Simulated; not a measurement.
**CaAl2Ge2 (001): surface energy and levels**

The task, for CaAl2Ge2: relax the bulk, then compute energy, relaxation and work function or band edges of the (001) face.

Method: DFT PBE, scalar-relativistic, plane waves, PAW.

**1. Starting point**

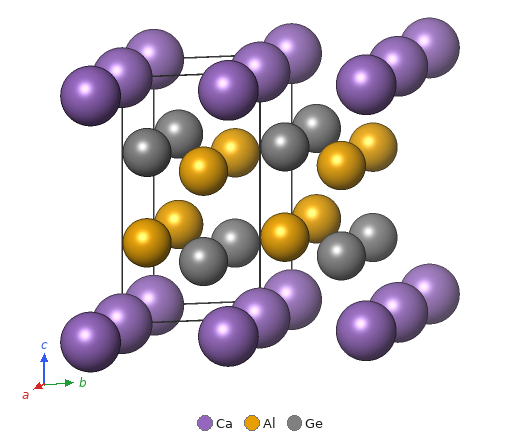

The starting structure, seen slightly off an axis (calcium purple, aluminium amber, germanium grey). 2×2×1 cells are drawn. Atoms on the faces are drawn again on the opposite ones.

As a file:

```cif
data_structure
_symmetry_space_group_name_H-M 'P-3m1'
_symmetry_Int_Tables_number 164
_cell_length_a 4.1759
_cell_length_b 4.1759
_cell_length_c 7.1767
_cell_angle_alpha 90.000
_cell_angle_beta 90.000
_cell_angle_gamma 120.000
_cell_volume 108.38
loop_
_atom_site_label
_atom_site_type_symbol
_atom_site_symmetry_multiplicity
_atom_site_Wyckoff_symbol
_atom_site_fract_x
_atom_site_fract_y
_atom_site_fract_z
_atom_site_occupancy
Ca1 Ca 1 a 0.00000 0.00000 0.00000 1
Al1 Al 2 d 0.33333 0.66667 0.62930 1
Ge1 Ge 2 d 0.33333 0.66667 0.26217 1
```

The structure comes from the Crystallography Open Database.

**2. Quick check of gap, pressure and forces**

input.yaml reads:

```yaml
crystal:
  lattice:
    - [4.1759019556, 0.0, 0.0]
    - [-2.0879509778, 3.6164371773, 0.0]
    - [0.0, 0.0, 7.1767]
  atoms:
    - { symbol: Ca, position: [0.0, 0.0, 0.0] }
    - { symbol: Al, position: [0.3333333333, 0.6666666667, 0.6293] }
    - { symbol: Al, position: [0.6666666667, 0.3333333333, 0.3707] }
    - { symbol: Ge, position: [0.3333333333, 0.6666666667, 0.26217] }
    - { symbol: Ge, position: [0.6666666667, 0.3333333333, 0.73783] }
basis:
  ecutwfc: 420
kpoints:
  mp_grid: { grid: [6, 6, 4] }
hamiltonian:
  xc: pbe
scf:
  occupations: { method: gaussian, width: 0.1 }
output:
  forces: true
  stress: true
  eigenvalues: true
```

The log of the run (excerpt; [...] marks lines left out):

```text
[...]
SCF converged after 6 iterations
Free energy (F): -11483.768322 eV
[...]
E sigma→0 (E₀):  -11483.766238 eV
Entropy (-TS):   -0.004169 eV (-0.834 meV/atom)
Fermi energy:    7.910722 eV
[...]
--- Forces (eV/Å), atoms counted from 1 ---
  atom   1  Ca    -0.00000000     0.00000000     0.00000000
  atom   2  Al    -0.00000000    -0.00000000    -0.06139846
  atom   3  Al    -0.00000000     0.00000000     0.06139846
  atom   4  Ge    -0.00000000    -0.00000000    -0.15702278
  atom   5  Ge     0.00000000     0.00000000     0.15702278
[...]
--- Stress (GPa, compression-positive) ---
        1.310766       0.000000       0.000000
        0.000000       1.310766       0.000000
        0.000000      -0.000000       0.305223
  P = ⅓ Tr σ = 0.9756 GPa (9.756 kbar)
--- Band table (eV; the first three rows and the last of 24) ---
  k-point 0: bands = ["-33.2422", "-15.9771", "-15.9771", "-15.9753", "-15.9753", "-15.9701", "-15.9698", "-15.9523", "-15.9523", "-15.9518", "-15.9518", "-14.3044", "-14.2356", "-14.2356", "-3.0818", "-1.2100", "2.6541", "6.6193", "6.6193", "7.8758", "8.2436", "8.2436", "8.6380", [...]
[...]
```

Run time: 4.1 s. Hardware: 1 thread of an Arm CPU, shared host; peak memory 0.37 GiB.

The probe gives pressure 1.0 GPa, largest force 0.16 eV/Å, gap on this mesh none (metal). By this gap the next run takes a mesh of 12×12×6.

**3. The relaxation**

Edit input.yaml of step 2 so:

```diff
@@ -14,3 +14,3 @@
 kpoints:
-  mp_grid: { grid: [6, 6, 4] }
+  mp_grid: { grid: [12, 12, 6] }
 hamiltonian:
@@ -23 +23,6 @@
   eigenvalues: true
+relax:
+  adjacent_minimum: "off"
+  f_tol: 0.005
+  max_steps: 80
+  cell: { stress_tol: 0.05 }
```

The log of the run:

```text
Warning: RAYON_NUM_THREADS=1 ignored (pool sized by the plan → 1); use --threads N
Engine: dft, aarch64-unknown-linux-gnu
Pseudopotentials: kind: paw
Pseudopotential: Ca, paw, valence charge 10, recommended cutoff 420 eV (normal), Ca.paw
Pseudopotential: Al, paw, valence charge 3, recommended cutoff 420 eV (normal), Al.paw
Pseudopotential: Ge, paw, valence charge 14, recommended cutoff 420 eV (normal), Ge.paw
Functional definition: PBE
  parameter kappa = 0.804
  parameter beta = 0.06672455060314922
  exchange = pbe_x(kappa = kappa, mu = beta*pi^2/3)
  correlation = pbe_c(beta = beta)
Crystal: 5 atoms, lattice volume = 108.382 Å³
Basis set: ecut = 420 eV, 2057 PW (Γ), exchange–correlation on 60×60×96 points (8 copies of the dense FFT grid, shifted against one another)
Bands: 27, of which v1, the nominal top of the filled ones, is band 22 counted from 1 (21 counted from 0)
Symmetry: 12 space group operations
Space group: P-3m1 (ITA 164), of the structure as read, at distance tolerance 4.8e-5 Å
k-points: 100 of 864
Non-local potential: Ca, projectors of the file, l = 0: 3, l = 1: 2, l = 2: 2
Non-local potential: Al, projectors of the file, l = 0: 2, l = 1: 2, l = 2: 1
Non-local potential: Ge, projectors of the file, l = 0: 2, l = 1: 2, l = 2: 3, l = 3: 1
PAW form: soft (Blöchl's): semilocal exchange-correlation on the pseudo side does not see the compensation charge
PAW one-centre angular grid: Ca, 110 points (default); XC on 64 Gauss nodes
PAW one-centre angular grid: Al, 110 points (default); XC on 64 Gauss nodes
PAW one-centre angular grid: Ge, 590 points (default); XC on 64 Gauss nodes
Initial density: superposition of atomic densities (neutral atoms: chi_scale 0, normalization atom), corrected by the library's trained network
Initial wavefunctions: pseudopotential atomic-orbital guess
Functional: x = pbe(κ = 0.804, μ = 0.2195149727645171), c = pbe(β = 0.06672455060314922)
SCF iter   1: F=—  HF=-11483.793369 eV  |F-HF|=—  |Δ(HF+E_count)|=         —  Δρ=1.69e-3  dr2=3.81e-3  ethr=1.77e-3  ⟨swp⟩=7.8  Hψ=13487  notcnv=0
preconditioner: auto → Kerker (q_TF=auto, 2.348 Å⁻¹)  [metal: Δε(μ)=0.030 eV  Ē_g=6.786 eV  σ=0.100 eV  W_gap=0.17  n_scr=22 (ndim 8)  ℏωp=14.3 eV  f_vac=0.000  D(μ)=0.58/eV (n_scr^D=2)]
SCF iter   2: F=—  HF=-11483.793806 eV  |F-HF|=—  |Δ(HF+E_count)|=   4.38e-4  Δρ=1.13e-3  dr2=2.02e-3  ethr=8.66e-6  ⟨swp⟩=2.0  Hψ=4245  notcnv=0
SCF iter   3: F=—  HF=-11483.793637 eV  |F-HF|=—  |Δ(HF+E_count)|=   1.69e-4  Δρ=1.96e-4  dr2=6.13e-5  ethr=4.60e-6  ⟨swp⟩=2.0  Hψ=3419  notcnv=0
SCF iter   4: F=—  HF=-11483.793577 eV  |F-HF|=—  |Δ(HF+E_count)|=   5.99e-5  Δρ=1.07e-4  dr2=1.98e-5  ethr=1.39e-7  ⟨swp⟩=2.4  Hψ=3569  notcnv=0
SCF iter   5: F=—  HF=-11483.793580 eV  |F-HF|=—  |Δ(HF+E_count)|=   3.15e-6  Δρ=2.43e-5  dr2=1.11e-6  ethr=4.49e-8  ⟨swp⟩=2.0  Hψ=3421  notcnv=0
SCF iter   6: F=—  HF=-11483.793580 eV  |F-HF|=—  |Δ(HF+E_count)|=   3.44e-7  Δρ=1.04e-5  dr2=2.03e-7  ethr=2.52e-9  ⟨swp⟩=2.0  Hψ=4708  notcnv=0
SCF iter   7: F=-11483.793580 eV  HF=-11483.793580 eV  |F-HF|=6.80e-8  |Δ(HF+E_count)|=   1.81e-9  Δρ=5.18e-6  dr2=6.79e-8  ethr=2.27e-10  ⟨swp⟩=7.5  Hψ=10697  notcnv=0
SCF 1 converged in 7 iterations: F = -11483.793580 eV  dr2 = 6.79e-8
relax step   1: F+E_penalty+E_count = -11483.79358038 eV  Δ(F+E_penalty+E_count) = +0.000e0 eV  max|allowed force component| = 1.772e-1 eV/Å  Δτ_max = 0.0000 Å  P = +1.000 GPa  Ω = 108.382 Å³  (7 SCF iters, dr2 threshold 1.00e-7 eV, accepted)
Crystal: 5 atoms, lattice volume = 109.487 Å³
Basis set: ecut = 420 eV, 2081 PW (Γ), exchange–correlation on 60×60×96 points (8 copies of the dense FFT grid, shifted against one another)
Initial density: handed on by an earlier stage of this run
Initial wavefunctions: those handed on with the density
iter 1 solved again at ethr=2.91e-6 eV; its pass at ethr=3.10e-3 eV (dr2=1.28e-3 eV) is discarded
SCF iter   1: F=—  HF=-11483.802742 eV  |F-HF|=—  |Δ(HF+E_count)|=         —  Δρ=1.27e-3  dr2=1.29e-3  ethr=2.91e-6  ⟨swp⟩=1.8  Hψ=14793  notcnv=0
preconditioner: auto → Kerker (q_TF=auto, 2.344 Å⁻¹)  [metal: Δε(μ)=0.015 eV  Ē_g=6.734 eV  σ=0.100 eV  W_gap=0.08  n_scr=22 (ndim 8)  ℏωp=14.2 eV  f_vac=0.002  D(μ)=0.57/eV (n_scr^D=2)]
SCF iter   2: F=—  HF=-11483.802652 eV  |F-HF|=—  |Δ(HF+E_count)|=   9.07e-5  Δρ=7.43e-4  dr2=5.85e-4  ethr=2.91e-6  ⟨swp⟩=1.0  Hψ=2700  notcnv=0
SCF iter   3: F=—  HF=-11483.802586 eV  |F-HF|=—  |Δ(HF+E_count)|=   6.59e-5  Δρ=1.12e-4  dr2=3.17e-5  ethr=1.33e-6  ⟨swp⟩=2.0  Hψ=3091  notcnv=0
SCF iter   4: F=—  HF=-11483.802510 eV  |F-HF|=—  |Δ(HF+E_count)|=   7.53e-5  Δρ=3.89e-5  dr2=1.97e-6  ethr=7.20e-8  ⟨swp⟩=2.9  Hψ=4663  notcnv=0
SCF iter   5: F=—  HF=-11483.802511 eV  |F-HF|=—  |Δ(HF+E_count)|=   9.55e-7  Δρ=2.37e-5  dr2=5.86e-7  ethr=1.14e-9  ⟨swp⟩=6.2  Hψ=12281  notcnv=0
SCF iter   6: F=-11483.802511 eV  HF=-11483.802511 eV  |F-HF|=4.96e-8  |Δ(HF+E_count)|=   1.57e-7  Δρ=7.29e-6  dr2=1.30e-7  ethr=1.14e-9  ⟨swp⟩=5.0  Hψ=9854  notcnv=0
SCF 2 converged in 6 iterations: F = -11483.802511 eV  dr2 = 1.30e-7
relax step   2: F+E_penalty+E_count = -11483.80251121 eV  Δ(F+E_penalty+E_count) = -8.931e-3 eV  max|allowed force component| = 5.246e-2 eV/Å  Δτ_max = 0.0219 Å  P = +0.065 GPa  Ω = 109.487 Å³  energy of the carried Pulay correction = -1.957e-4 eV  (6 SCF iters, dr2 threshold 5.00e-7 eV, accepted)
Crystal: 5 atoms, lattice volume = 109.590 Å³
iter 1 solved again at ethr=7.69e-7 eV; its pass at ethr=3.10e-3 eV (dr2=3.38e-4 eV) is discarded
SCF iter   1: F=—  HF=-11483.803179 eV  |F-HF|=—  |Δ(HF+E_count)|=         —  Δρ=2.75e-4  dr2=3.51e-4  ethr=7.69e-7  ⟨swp⟩=2.0  Hψ=13506  notcnv=0
preconditioner: auto → Kerker (q_TF=auto, 2.343 Å⁻¹)  [metal: Δε(μ)=0.045 eV  Ē_g=6.736 eV  σ=0.100 eV  W_gap=0.24  n_scr=22 (ndim 8)  ℏωp=14.2 eV  f_vac=0.001  D(μ)=0.57/eV (n_scr^D=2)]
SCF iter   2: F=—  HF=-11483.803149 eV  |F-HF|=—  |Δ(HF+E_count)|=   3.02e-5  Δρ=1.75e-4  dr2=1.51e-4  ethr=7.69e-7  ⟨swp⟩=1.0  Hψ=2703  notcnv=0
SCF iter   3: F=—  HF=-11483.803044 eV  |F-HF|=—  |Δ(HF+E_count)|=   1.05e-4  Δρ=3.18e-5  dr2=5.52e-6  ethr=3.43e-7  ⟨swp⟩=2.0  Hψ=3155  notcnv=0
SCF iter   4: F=—  HF=-11483.803043 eV  |F-HF|=—  |Δ(HF+E_count)|=   9.06e-7  Δρ=1.95e-5  dr2=1.06e-6  ethr=1.26e-8  ⟨swp⟩=2.0  Hψ=4799  notcnv=0
SCF iter   5: F=—  HF=-11483.803043 eV  |F-HF|=—  |Δ(HF+E_count)|=   3.16e-7  Δρ=1.01e-5  dr2=2.04e-7  ethr=2.40e-9  ⟨swp⟩=2.0  Hψ=4801  notcnv=0
SCF iter   6: F=-11483.803043 eV  HF=-11483.803043 eV  |F-HF|=5.44e-9  |Δ(HF+E_count)|=   2.42e-8  Δρ=2.81e-6  dr2=2.15e-8  ethr=3.91e-10  ⟨swp⟩=4.6  Hψ=8967  notcnv=0
SCF 3 converged in 6 iterations: F = -11483.803043 eV  dr2 = 2.15e-8
relax step   3: F+E_penalty+E_count = -11483.80304281 eV  Δ(F+E_penalty+E_count) = -5.316e-4 eV  max|allowed force component| = 9.789e-3 eV/Å  Δτ_max = 0.0092 Å  P = +0.006 GPa  Ω = 109.590 Å³  energy of the carried Pulay correction = -2.139e-4 eV  (6 SCF iters, dr2 threshold 1.72e-7 eV, accepted)
Crystal: 5 atoms, lattice volume = 109.617 Å³
iter 1 solved again at ethr=3.52e-8 eV; its pass at ethr=3.10e-3 eV (dr2=1.55e-5 eV) is discarded
SCF iter   1: F=—  HF=-11483.803141 eV  |F-HF|=—  |Δ(HF+E_count)|=         —  Δρ=6.65e-5  dr2=1.71e-5  ethr=3.52e-8  ⟨swp⟩=2.0  Hψ=13365  notcnv=0
preconditioner: auto → Kerker (q_TF=auto, 2.343 Å⁻¹)  [metal: Δε(μ)=0.043 eV  Ē_g=6.733 eV  σ=0.100 eV  W_gap=0.23  n_scr=22 (ndim 8)  ℏωp=14.2 eV  f_vac=0.001  D(μ)=0.57/eV (n_scr^D=2)]
SCF iter   2: F=—  HF=-11483.803060 eV  |F-HF|=—  |Δ(HF+E_count)|=   8.02e-5  Δρ=4.05e-5  dr2=6.92e-6  ethr=3.52e-8  ⟨swp⟩=1.1  Hψ=2713  notcnv=0
SCF iter   3: F=—  HF=-11483.803057 eV  |F-HF|=—  |Δ(HF+E_count)|=   3.30e-6  Δρ=7.47e-6  dr2=2.56e-7  ethr=1.57e-8  ⟨swp⟩=2.0  Hψ=3163  notcnv=0
SCF iter   4: F=—  HF=-11483.803056 eV  |F-HF|=—  |Δ(HF+E_count)|=   6.28e-7  Δρ=3.64e-6  dr2=6.03e-8  ethr=5.81e-10  ⟨swp⟩=2.0  Hψ=4801  notcnv=0
SCF iter   5: F=—  HF=-11483.803056 eV  |F-HF|=—  |Δ(HF+E_count)|=   1.20e-8  Δρ=2.01e-6  dr2=8.83e-9  ethr=1.37e-10  ⟨swp⟩=2.8  Hψ=4766  notcnv=0
SCF iter   6: F=-11483.803056 eV  HF=-11483.803056 eV  |F-HF|=3.00e-10  |Δ(HF+E_count)|=  2.24e-10  Δρ=5.89e-7  dr2=1.42e-9  ethr=1.36e-11  ⟨swp⟩=4.0  Hψ=8206  notcnv=0
SCF 4 converged in 6 iterations: F = -11483.803056 eV  dr2 = 1.42e-9
relax step   4: F+E_penalty+E_count = -11483.80305641 eV  Δ(F+E_penalty+E_count) = -1.360e-5 eV  max|allowed force component| = 1.642e-3 eV/Å  Δτ_max = 0.0016 Å  P = -0.004 GPa  Ω = 109.617 Å³  energy of the carried Pulay correction = -2.186e-4 eV  (6 SCF iters, dr2 threshold 5.99e-9 eV, accepted)
Initial wavefunctions: pseudopotential atomic-orbital guess (no wavefunctions were taken with the density)
iter 1 solved again at ethr=2.02e-7 eV; its pass at ethr=3.10e-3 eV (dr2=8.90e-5 eV) is discarded
SCF iter   1: F=—  HF=-11483.801581 eV  |F-HF|=—  |Δ(HF+E_count)|=         —  Δρ=4.10e-4  dr2=4.16e-6  ethr=2.02e-7  ⟨swp⟩=3.0  Hψ=20054  notcnv=0
preconditioner: auto → Kerker (q_TF=auto, 2.343 Å⁻¹)  [metal: Δε(μ)=0.042 eV  Ē_g=6.733 eV  σ=0.100 eV  W_gap=0.23  n_scr=22 (ndim 8)  ℏωp=14.2 eV  f_vac=0.001  D(μ)=0.57/eV (n_scr^D=2)]
SCF iter   2: F=—  HF=-11483.802836 eV  |F-HF|=—  |Δ(HF+E_count)|=   1.26e-3  Δρ=2.08e-4  dr2=9.79e-7  ethr=9.45e-9  ⟨swp⟩=2.0  Hψ=3448  notcnv=0
SCF iter   3: F=—  HF=-11483.803291 eV  |F-HF|=—  |Δ(HF+E_count)|=   4.55e-4  Δρ=9.66e-6  dr2=9.03e-9  ethr=2.23e-9  ⟨swp⟩=2.0  Hψ=3336  notcnv=0
SCF iter   4: F=—  HF=-11483.803292 eV  |F-HF|=—  |Δ(HF+E_count)|=   9.54e-7  Δρ=8.25e-7  dr2=1.97e-9  ethr=2.05e-11  ⟨swp⟩=2.1  Hψ=3635  notcnv=0
SCF iter   5: F=—  HF=-11483.803292 eV  |F-HF|=—  |Δ(HF+E_count)|=  2.58e-10  Δρ=3.91e-7  dr2=3.91e-10  ethr=4.48e-12  ⟨swp⟩=3.0  Hψ=4898  notcnv=0
SCF iter   6: F=—  HF=-11483.803292 eV  |F-HF|=—  |Δ(HF+E_count)|=  4.00e-11  Δρ=1.67e-7  dr2=7.14e-11  ethr=1.00e-12  ⟨swp⟩=2.0  Hψ=4799  notcnv=0
SCF iter   7: F=-11483.803292 eV  HF=-11483.803292 eV  |F-HF|=1.64e-11  |Δ(HF+E_count)|=  4.00e-11  Δρ=5.38e-8  dr2=2.09e-11  ethr=1.00e-12  ⟨swp⟩=4.1  Hψ=8425  notcnv=0
SCF 5 converged in 7 iterations: F = -11483.803292 eV  dr2 = 2.09e-11
relax step   5: F+E_penalty+E_count = -11483.80329169 eV  Δ(F+E_penalty+E_count) = -2.353e-4 eV  max|allowed force component| = 1.635e-3 eV/Å  Δτ_max = 0.0000 Å  P = -0.002 GPa  Ω = 109.617 Å³  stress off target by 4.44e-3 GPa  SCF on the basis re-selected at this cell (its energy is not comparable with the rows above)  (7 SCF iters)
basis re-selected at this cell: Δ(F+E_penalty+E_count) = -2.353e-4 eV, ΔP = +0.002 GPa vs the last step (what re-selecting the basis moved, of the pressure what is left beyond the Pulay correction that the steps carried, after the strain that the cell walked since its last selection, with what the two solves' SCF thresholds leave and, on support functions, any second-order correction that the steps lacked; it is no measure of the basis error at this ecutwfc). This SCF's stress stands 4.44e-3 GPa from its target on what of the cell is left free (relax.cell.stress_tol is 5.00e-2 GPa) and its largest allowed force component is 1.63e-3 eV/Å (relax.f_tol is 5.00e-3 eV/Å): within both
SCF converged after 7 iterations
Free energy (F): -11483.803292 eV
Harris-Foulkes:  -11483.803292 eV  (|F-HF|=1.64e-11)
Internal energy: -11483.800457 eV  (E = F + TS)
E sigma→0 (E₀):  -11483.801874 eV
Entropy (-TS):   -0.002835 eV (-0.567 meV/atom)
Fermi energy:    7.858381 eV
--- Per-component energies (eV) ---
  E_band       = -421.822811
  E_kinetic    = 547.018257
  E_local      = -6044.616122  (includes V_loc(G=0)·N_el)
  E_nonlocal   = 920.319295
  E_hartree    = 2606.013775
  E_xc         = -368.400186
  E_vxc        = -359.154765  (∫ρ·V_xc dr)
  E_paw        = -5832.296290  (= ΣΔE_a)
  E_vpaw       = -697.417721  (= ΣTr[D̂ρ^β])
  E_aug_tail   = 0.000655  (compensation charges beyond the density's cutoff)
  E_ewald      = -3311.839841
  E_smearing   = -0.002835  (= −TS)
  E_closure    = 0.000000  (closes the sum)
  Σ components = -11483.803292   (vs F -11483.803292, Δ=0.00e0)
--- Forces (eV/Å), atoms counted from 1 ---
  atom   1  Ca     0.00000000    -0.00000000     0.00000000
  atom   2  Al     0.00000000     0.00000000     0.00044032
  atom   3  Al     0.00000000    -0.00000000    -0.00044032
  atom   4  Ge     0.00000000     0.00000000    -0.00163468
  atom   5  Ge    -0.00000000    -0.00000000     0.00163468
  max |Σ_I F_I| component: 3.70e-17 eV/Å
--- Stress (GPa, compression-positive) ---
       -0.004444      -0.000000      -0.000000
        0.000000      -0.004444       0.000000
       -0.000000       0.000000       0.003335
  P = ⅓ Tr σ = -0.0019 GPa (-0.019 kbar)
--- Band table (eV; the first three rows and the last of 100) ---
  k-point 0: bands = ["-33.3599", "-16.1153", "-16.1153", "-16.1131", "-16.1131", "-16.1078", "-16.1076", "-16.0911", "-16.0911", "-16.0905", "-16.0905", "-14.4209", "-14.3551", "-14.3551", "-3.1131", "-1.2575", "2.5458", "6.4836", "6.4836", "7.7356", "8.1210", "8.1210", "8.4250", "9.3405", "9.9114", "10.0314", "10.0314"]
  k-point 1: bands = ["-33.3599", "-16.1160", "-16.1160", "-16.1124", "-16.1124", "-16.1078", "-16.1076", "-16.0912", "-16.0912", "-16.0905", "-16.0905", "-14.4210", "-14.3551", "-14.3551", "-3.0683", "-1.3824", "2.8093", "6.5402", "6.5402", "7.2268", "7.9326", "7.9326", "8.0584", "9.7185", "10.0534", "10.0534", "10.3455"]
  k-point 2: bands = ["-33.3599", "-16.1169", "-16.1169", "-16.1115", "-16.1115", "-16.1079", "-16.1075", "-16.0912", "-16.0912", "-16.0904", "-16.0904", "-14.4211", "-14.3551", "-14.3551", "-2.9620", "-1.6308", "3.4606", "6.1003", "6.6933", "6.6933", "7.5750", "7.5750", "8.0611", "9.6415", "9.8830", "9.8830", "11.0895"]
  k-point 99: bands = ["-33.3556", "-16.1171", "-16.1145", "-16.1145", "-16.1096", "-16.1044", "-16.1044", "-16.0909", "-16.0909", "-16.0905", "-16.0897", "-14.4019", "-14.4019", "-14.3983", "-0.8494", "-0.8494", "2.3663", "2.3663", "3.7139", "4.7631", "6.1215", "6.1215", "9.1311", "9.1311", "10.8603", "11.3579", "12.1737"]
--- Relaxed structure (4 steps of the walk, 4 accepted, 1 SCFs on fresh bases) ---
  F+E_penalty+E_count = -11483.80329169 eV   max|allowed force component| = 1.635e-3 eV/Å   (the final SCF, on the basis selected at the relaxed cell)
  cell:  # Å, volume = 109.6173 Å³
    - [4.204590172132662, -2.698932925260337e-33, 2.0936105284062476e-18]
    - [-2.102295086066331, 3.641281901569271, -1.0468052642031277e-18]
    - [3.598076496740172e-18, -8.503701852364765e-33, 7.1598050580870165]
  atoms:
    - { symbol: Ca, position: [-6.864265002578704e-36, 4.437908199829882e-37, 2.897817305224548e-70] }
    - { symbol: Al, position: [0.33333333333333326, 0.6666666666666665, 0.6283740765803482] }
    - { symbol: Al, position: [0.6666666666666665, 0.33333333333333326, 0.3716259234196515] }
    - { symbol: Ge, position: [0.33333333333333326, 0.6666666666666665, 0.2589774627726968] }
    - { symbol: Ge, position: [0.6666666666666665, 0.33333333333333326, 0.7410225372273032] }
```

It took 93 s on 1 thread of an Arm CPU, shared host; peak memory 0.52 GiB.

Step by step:

| step | energy from step 1 (eV/cell) | largest force component (eV/Å) | pressure (GPa) | volume (Å³) |
| --- | --- | --- | --- | --- |
| 1 | 0.0000 | 0.1772 | 1.00 | 108.38 |
| 2 | -0.0089 | 0.0525 | 0.06 | 109.49 |
| 3 | -0.0095 | 0.0098 | 0.01 | 109.59 |
| 4 | -0.0095 | 0.0016 | 0.00 | 109.62 |
| 5 | -0.0097 | 0.0016 | 0.00 | 109.62 |

Step 1 is the start. Step 5 repeats the geometry before it on a plane-wave basis chosen anew for that cell, so its energy need not be comparable with the rows above.

|  | before | after | change |
| --- | --- | --- | --- |
| a (Å) | 4.176 | 4.205 | +0.7 % |
| b (Å) | 4.176 | 4.205 | +0.7 % |
| c (Å) | 7.177 | 7.160 | -0.2 % |
| volume (Å³/atom) | 21.68 | 21.92 | +1.1 % |
| shortest distance (Å) | 2.534 | 2.558 | +1.0 % |
| space group (0.01 Å) | P-3m1 | P-3m1 | same |

Forces and stress were held to the start's 12 operations: a distortion of lower symmetry was not tested.

**4. The bulk in the cell of the plane**

input.yaml reads:

```yaml
crystal:
  lattice:
    - [4.2045901721, 0.0, 0.0]
    - [-2.1022950861, 3.6412819016, 0.0]
    - [0.0, 0.0, 7.1598050581]
  atoms:
    - { symbol: Ca, position: [0.0, 0.0, 0.0] }
    - { symbol: Al, position: [0.3333333333, 0.6666666667, 0.6283740766] }
    - { symbol: Al, position: [0.6666666667, 0.3333333333, 0.3716259234] }
    - { symbol: Ge, position: [0.3333333333, 0.6666666667, 0.2589774628] }
    - { symbol: Ge, position: [0.6666666667, 0.3333333333, 0.7410225372] }
basis:
  ecutwfc: 420
kpoints:
  mp_grid: { grid: [9, 9, 5] }
hamiltonian:
  xc: pbe
scf:
  occupations: { method: gaussian, width: 0.1 }
output:
  forces: true
  stress: true
  eigenvalues: true
```

The log of the run (excerpt; [...] marks lines left out):

```text
Warning: RAYON_NUM_THREADS=1 ignored (pool sized by the plan → 1); use --threads N
[...]
[... 5 set-up lines as earlier in the session ...]
[...]
Crystal: 5 atoms, lattice volume = 109.617 Å³
Basis set: ecut = 420 eV, 2081 PW (Γ), exchange–correlation on 60×60×96 points (8 copies of the dense FFT grid, shifted against one another)
Bands: 27, of which v1, the nominal top of the filled ones, is band 22 counted from 1 (21 counted from 0)
[... 2 set-up lines as earlier in the session ...]
k-points: 50 of 405
[...]
SCF iter   1: F=—  HF=-11483.801278 eV  |F-HF|=—  |Δ(HF+E_count)|=         —  Δρ=1.77e-3  dr2=4.50e-3  ethr=1.77e-3  ⟨swp⟩=7.7  Hψ=6695  notcnv=0
[...]
SCF iter   7: F=-11483.801368 eV  HF=-11483.801368 eV  |F-HF|=1.21e-7  |Δ(HF+E_count)|=   5.19e-8  Δρ=7.26e-6  dr2=7.77e-8  ethr=2.27e-10  ⟨swp⟩=7.4  Hψ=5361  notcnv=0
[...]
SCF converged after 7 iterations
Free energy (F): -11483.801368 eV
[...]
E sigma→0 (E₀):  -11483.798938 eV
Entropy (-TS):   -0.004859 eV (-0.972 meV/atom)
Fermi energy:    7.828944 eV
[...]
--- Forces (eV/Å), atoms counted from 1 ---
  atom   1  Ca     0.00000000    -0.00000000     0.00000000
  atom   2  Al    -0.00000000    -0.00000000    -0.00062919
  atom   3  Al     0.00000000     0.00000000     0.00062919
  atom   4  Ge    -0.00000000    -0.00000000     0.00761515
  atom   5  Ge     0.00000000     0.00000000    -0.00761515
[...]
--- Stress (GPa, compression-positive) ---
        0.028017       0.000000       0.000000
        0.000000       0.028017       0.000000
        0.000000       0.000000      -0.072678
  P = ⅓ Tr σ = -0.0055 GPa (-0.055 kbar)
--- Band table (eV; the first three rows and the last of 50) ---
[... band rows left out ...]
[...]
```

Wall time 8.5 s (1 thread of an Arm CPU, shared host); peak memory 0.41 GiB.

Bulk reference and slab share their plane, in-plane mesh and smearing. Its energy with the smearing taken to zero: -2296.7598 eV/atom.

[end of part 1 of 2]
